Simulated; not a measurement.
# Geometry relaxation of GaP

System: GaP (2 atoms in the cell).
Method: DFT LDA, scalar-relativistic, plane waves, PAW, no spin polarisation.

The structure derives from an entry of the Crystallography Open Database. It belongs to a series of runs on one base structure; here: relaxed again at 6 GPa on a finer mesh.

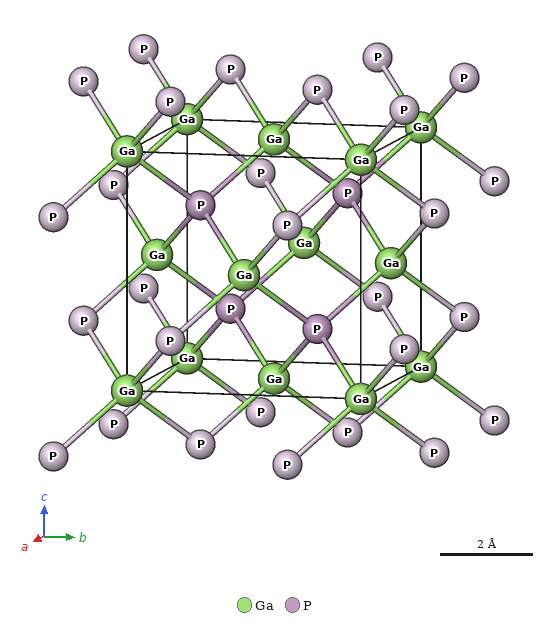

*The input geometry (ball-and-stick view of the cell 4 times as large as that of the calculation, set on its symmetry axes, seen slightly off an axis; neighbours outside the cell are drawn fainter).*

Near neighbours in the crystal (not all of them lie inside the picture): Ga has 4 P at 2.29 Å; P has 4 Ga at 2.29 Å.

### The input
```yaml
crystal:
  lattice:
    - [0.0, 2.6436846573, 2.6436846573]
    - [2.6436846573, 0.0, 2.6436846573]
    - [2.6436846573, 2.6436846573, 0.0]
  atoms:
    - { symbol: Ga, position: [0.0, 0.0, 0.0] }
    - { symbol: P, position: [0.75, 0.75, 0.75] }
basis:
  ecutwfc: 420
kpoints:
  mp_grid: { grid: [10, 10, 10] }
hamiltonian:
  xc: lda
scf:
  occupations: { method: fixed }
output:
  forces: true
  stress: true
  eigenvalues: true
relax:
  adjacent_minimum: "off"
  f_tol: 0.001
  max_steps: 60
  cell: { stress_tol: 0.02, p_target: 6.0 }
```

Launch command:
```bash
dft run input.yaml --threads 1 --pin off --max-ram 3072MiB --backend cpu --events-out ev --progress --plain --runs-dir out
```

### The program's output
```
Engine: dft, x86_64-unknown-linux-gnu
Pseudopotentials: kind: paw
Pseudopotential: Ga, paw, valence charge 13, recommended cutoff 420 eV (normal), Ga.paw
Pseudopotential: P, paw, valence charge 5, recommended cutoff 420 eV (normal), P.paw
Functional definition: SPW92
  exchange = slater_x
  correlation = pw_c
Crystal: 2 atoms, lattice volume = 36.954 Å³
Basis set: ecut = 420 eV, 725 PW (Γ)
Bands: 13, of which v1, the nominal top of the filled ones, is band 9 counted from 1 (8 counted from 0)
Symmetry: 24 space group operations
Space group: F-43m (ITA 216), of the structure as read, at distance tolerance 3.3e-5 Å
k-points: 47 of 1000 (time reversal used)
Non-local potential: Ga, projectors of the file, l = 0: 2, l = 1: 2, l = 2: 3, l = 3: 1
Non-local potential: P, projectors of the file, l = 0: 2, l = 1: 2, l = 2: 2
PAW form: soft (Blöchl's): semilocal exchange-correlation on the pseudo side does not see the compensation charge
PAW frozen core: Ga, regenerated for the run's functional, and the local potential with it (the file was generated under x = pbe(κ = 0.804, μ = 0.2195149727645171), c = pbe(β = 0.06672455060314922))
PAW frozen core: P, regenerated for the run's functional, and the local potential with it (the file was generated under x = pbe(κ = 0.804, μ = 0.2195149727645171), c = pbe(β = 0.06672455060314922))
PAW one-centre angular grid: Ga, 590 points (default); XC on 64 Gauss nodes
PAW one-centre angular grid: P, 110 points (default); XC on 64 Gauss nodes
Initial density: superposition of atomic densities (neutral atoms: chi_scale 0, normalization atom), corrected by the library's trained network
Initial wavefunctions: pseudopotential atomic-orbital guess
Functional: x = slater, c = lda
SCF iter   1: F=—  HF=-4433.733566 eV  |F-HF|=—  |Δ(HF+E_count)|=         —  Δρ=6.82e-3  dr2=1.39e-2  ethr=1.77e-3  ⟨swp⟩=5.1  Hψ=3213  notcnv=0  defer=84
preconditioner: auto → none  [insulator: Δε(μ)=1.242 eV  Ē_g=15.916 eV  n_scr=14 (ndim 8)  ℏωp=25.9 eV  f_vac=0.004  ε∞_Penn≈3.7]
SCF iter   2: F=—  HF=-4433.728837 eV  |F-HF|=—  |Δ(HF+E_count)|=   4.73e-3  Δρ=2.67e-3  dr2=1.06e-3  ethr=7.72e-5  ⟨swp⟩=2.8  Hψ=1229  notcnv=0  defer=89
SCF iter   3: F=—  HF=-4433.728630 eV  |F-HF|=—  |Δ(HF+E_count)|=   2.07e-4  Δρ=7.54e-4  dr2=1.45e-4  ethr=5.92e-6  ⟨swp⟩=2.3  Hψ=1155  notcnv=0  defer=89
SCF iter   4: F=—  HF=-4433.728594 eV  |F-HF|=—  |Δ(HF+E_count)|=   3.61e-5  Δρ=3.25e-4  dr2=2.03e-5  ethr=8.08e-7  ⟨swp⟩=2.0  Hψ=1137  notcnv=0  defer=86
SCF iter   5: F=—  HF=-4433.728581 eV  |F-HF|=—  |Δ(HF+E_count)|=   1.27e-5  Δρ=2.45e-5  dr2=1.80e-7  ethr=1.13e-7  ⟨swp⟩=2.0  Hψ=1020  notcnv=0  defer=75
SCF iter   6: F=-4433.728581 eV  HF=-4433.728581 eV  |F-HF|=1.92e-9  |Δ(HF+E_count)|=   3.99e-8  Δρ=4.05e-6  dr2=2.80e-9  ethr=5.56e-10  ⟨swp⟩=10.1  Hψ=3886  notcnv=0
SCF 1 converged in 6 iterations: F = -4433.728581 eV  dr2 = 2.80e-9
  greatest PAW one-centre occupation: 0.994 electrons in one spin orbital (limit 2), on the Ga atom at site 0 (counted from 0), in its partial waves of l = 2
relax step   1: F+E_penalty+E_count = -4433.72858100 eV  Δ(F+E_penalty+E_count) = +0.000e0 eV  max|allowed force component| = 2.591e-16 eV/Å  Δτ_max = 0.0000 Å  P = +5.981 GPa  Ω = 36.954 Å³  (6 SCF iters, dr2 threshold 1.00e-7 eV, accepted)
Initial density: handed on by an earlier stage of this run
Initial wavefunctions: pseudopotential atomic-orbital guess (no wavefunctions were taken with the density)
iter 1 solved again at ethr=1.00e-6 eV; its pass at ethr=3.10e-3 eV (dr2=1.81e-4 eV) is discarded
SCF iter   1: F=—  HF=-4433.728580 eV  |F-HF|=—  |Δ(HF+E_count)|=         —  Δρ=4.06e-6  dr2=3.01e-9  ethr=1.00e-6  ⟨swp⟩=2.9  Hψ=4801  notcnv=0  defer=91
eigensolver tolerance schedule: the retry pair's looser diagonalisation over-reported the residual by 60048.70 of it (diagonalisation noise at an unbounded share of the residual, at the tolerance the schedule requests for it); recorded, not acted on — ethr = c·dr2/N_el stays at c = 1.0e-1
preconditioner: auto → none  [insulator: Δε(μ)=1.291 eV  Ē_g=15.899 eV  n_scr=14 (ndim 8)  ℏωp=25.9 eV  f_vac=0.001  ε∞_Penn≈3.7]
SCF iter   2: F=—  HF=-4433.728581 eV  |F-HF|=—  |Δ(HF+E_count)|=   7.80e-7  Δρ=2.22e-6  dr2=1.43e-9  ethr=1.67e-11  ⟨swp⟩=3.8  Hψ=1522  notcnv=0  defer=80
SCF iter   3: F=—  HF=-4433.728581 eV  |F-HF|=—  |Δ(HF+E_count)|=  3.17e-10  Δρ=1.10e-6  dr2=1.98e-10  ethr=7.95e-12  ⟨swp⟩=2.0  Hψ=1049  notcnv=0  defer=79
SCF iter   4: F=—  HF=-4433.728581 eV  |F-HF|=—  |Δ(HF+E_count)|=  5.46e-11  Δρ=4.17e-7  dr2=3.43e-11  ethr=1.10e-12  ⟨swp⟩=1.1  Hψ=621  notcnv=0  defer=77
SCF iter   5: F=-4433.728581 eV  HF=-4433.728581 eV  |F-HF|=9.09e-13  |Δ(HF+E_count)|=  3.64e-12  Δρ=9.53e-8  dr2=2.34e-12  ethr=1.00e-12  ⟨swp⟩=11.0  Hψ=4972  notcnv=0
SCF 2 converged in 5 iterations: F = -4433.728581 eV  dr2 = 2.34e-12
relax step   2: F+E_penalty+E_count = -4433.72858100 eV  Δ(F+E_penalty+E_count) = -1.598e-9 eV  max|allowed force component| = 2.220e-16 eV/Å  Δτ_max = 0.0000 Å  P = +5.981 GPa  Ω = 36.954 Å³  stress off target by 1.87e-2 GPa  SCF on the basis re-selected at this cell (its energy is not comparable with the rows above)  (5 SCF iters)
```

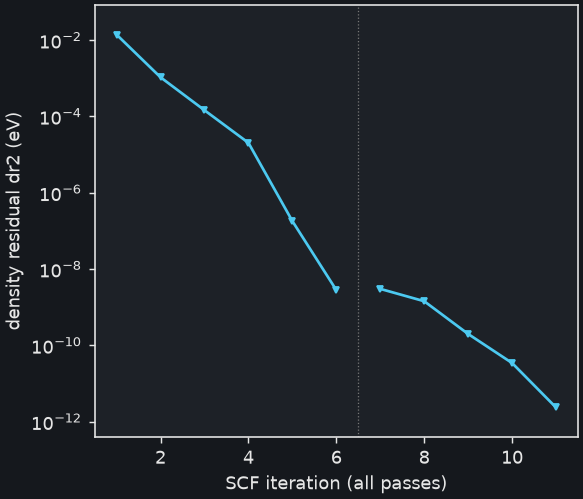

*Convergence of the self-consistent field: density residual dr2 against the SCF iteration. The dotted lines part the SCF passes of the relaxation: geometry steps, rejected trials and re-solves on a re-selected basis.*

The passes take 6 and 5 iterations.

```
basis re-selected at this cell: Δ(F+E_penalty+E_count) = -1.598e-9 eV, ΔP = -0.000 GPa vs the last step (what re-selecting the basis moved, of the pressure what is left beyond the Pulay correction that the steps carried, after the strain that the cell walked since its last selection, with what the two solves' SCF thresholds leave and, on support functions, any second-order correction that the steps lacked; it is no measure of the basis error at this ecutwfc). This SCF's stress stands 1.87e-2 GPa from its target on what of the cell is left free (relax.cell.stress_tol is 2.00e-2 GPa) and its largest allowed force component is 2.22e-16 eV/Å (relax.f_tol is 1.00e-3 eV/Å): within both
SCF converged after 5 iterations
Free energy (F): -4433.728581 eV
Harris-Foulkes:  -4433.728581 eV  (|F-HF|=9.09e-13)
Internal energy: -4433.728581 eV  (E = F + TS)
E sigma→0 (E₀):  -4433.728581 eV
Fermi energy:    8.048011 eV
--- Per-component energies (eV) ---
  E_band       = -47.157118
  E_kinetic    = 189.687062
  E_local      = -2144.100076  (includes V_loc(G=0)·N_el)
  E_nonlocal   = 462.105629
  E_hartree    = 993.939816
  E_xc         = -131.723534
  E_vxc        = -121.693354  (∫ρ·V_xc dr)
  E_paw        = -2452.339325  (= ΣΔE_a)
  E_vpaw       = -421.035937  (= ΣTr[D̂ρ^β])
  E_aug_tail   = -0.000135  (compensation charges beyond the density's cutoff)
  E_ewald      = -1353.143849
  E_core_change = 1.845831  (= ΣΔE_core)
  E_smearing   = -0.000000  (= −TS)
  E_closure    = -0.000000  (closes the sum)
  Σ components = -4433.728581   (vs F -4433.728581, Δ=0.00e0)
--- Forces (eV/Å), atoms counted from 1 ---
  atom   1  Ga    -0.00000000     0.00000000    -0.00000000
  atom   2  P      0.00000000    -0.00000000    -0.00000000
  max |Σ_I F_I| component: 7.40e-17 eV/Å
--- Stress (GPa, compression-positive) ---
        5.981294      -0.000000      -0.000000
        0.000000       5.981294       0.000000
       -0.000000       0.000000       5.981294
  P = ⅓ Tr σ = 5.9813 GPa (59.813 kbar)
--- Band table (eV; the first three rows and the last of 47) ---
  k-point 0: bands = ["-6.8250", "-6.8250", "-6.8250", "-6.6959", "-6.6959", "-5.1946", "8.0480", "8.0480", "8.0480", "10.4237", "11.7993", "11.7993", "11.7993"]
  k-point 1: bands = ["-6.8384", "-6.8209", "-6.8209", "-6.6960", "-6.6960", "-5.0476", "6.8215", "7.8652", "7.8652", "10.8258", "12.0690", "12.0690", "12.2891"]
  k-point 2: bands = ["-6.8696", "-6.8109", "-6.8109", "-6.6955", "-6.6955", "-4.6224", "4.8603", "7.4794", "7.4794", "10.5477", "12.5720", "12.5720", "13.8625"]
  k-point 46: bands = ["-6.9545", "-6.7705", "-6.7473", "-6.7201", "-6.6821", "-1.6330", "0.9643", "4.0619", "4.1792", "12.0168", "12.3665", "14.9322", "15.0074"]
--- Relaxed structure (1 steps of the walk, 1 accepted, 1 SCFs on fresh bases) ---
  F+E_penalty+E_count = -4433.72858100 eV   max|allowed force component| = 2.220e-16 eV/Å   (the final SCF, on the basis selected at the relaxed cell)
  cell:  # Å, volume = 36.9538 Å³
    - [0.0, 2.6436846573, 2.6436846573]
    - [2.6436846573, 0.0, 2.6436846573]
    - [2.6436846573, 2.6436846573, 0.0]
  atoms:
    - { symbol: Ga, position: [0.0, 0.0, 0.0] }
    - { symbol: P, position: [0.7499999999999999, 0.7499999999999999, 0.7499999999999999] }
```

### Trajectory as extended XYZ (Å, eV, eV/Å), 2 frames, from step=1 to step=2
```
2
Lattice="0.0000 2.6437 2.6437 2.6437 0.0000 2.6437 2.6437 2.6437 0.0000" Properties=species:S:1:pos:R:3:forces:R:3 step=1 energy=-4433.72858 pressure_GPa=5.98
Ga    0.0000    0.0000    0.0000    0.0000   0.0000   0.0000
P     3.9655    3.9655    3.9655    0.0000   0.0000   0.0000
2
Lattice="0.0000 2.6437 2.6437 2.6437 0.0000 2.6437 2.6437 2.6437 0.0000" Properties=species:S:1:pos:R:3:forces:R:3 step=2 energy=-4433.72858 pressure_GPa=5.98
Ga    0.0000    0.0000    0.0000    0.0000   0.0000   0.0000
P     3.9655    3.9655    3.9655    0.0000   0.0000   0.0000
```

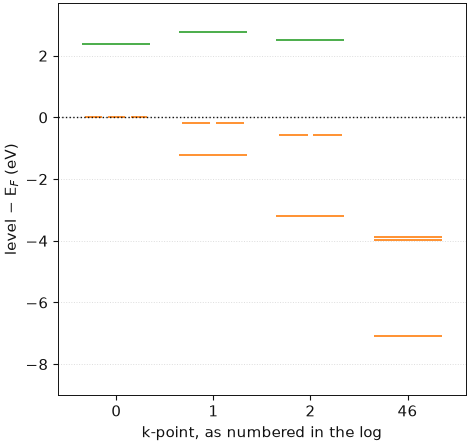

*Kohn–Sham levels near the Fermi level (dotted) at the few k-points that the log prints; levels within 0.02 eV of each other stand side by side.*

Among these points the highest filled and lowest empty levels are 2.38 eV apart; the gap on the full mesh, 1.29 eV, has an edge at a point that isn't printed.

### Summary

```tsv
quantity	value
outcome	converged
space group (tolerance 0.01 Å)	F-43m (216)
electrons treated	18
free energy	−4433.7286 eV
Fermi energy	8.048 eV
gap on the k-point mesh	1.29 eV
pressure	5.98 GPa
final volume	36.95 Å³
largest force (length of the vector) at the end	under 0.001 eV/Å
final cell	a = 3.739 Å, b = 3.739 Å, c = 3.739 Å, α = 60.00°, β = 60.00°, γ = 60.00°
hardware	1 thread of Intel Xeon @ 2.50GHz (Skylake/Cascade Lake), 189 GiB of memory available, shared host
wall time	14 s
peak memory	0.34 GiB
```

The cell was relaxed to the target pressure of the input; what is minimised is then the enthalpy E + pV.
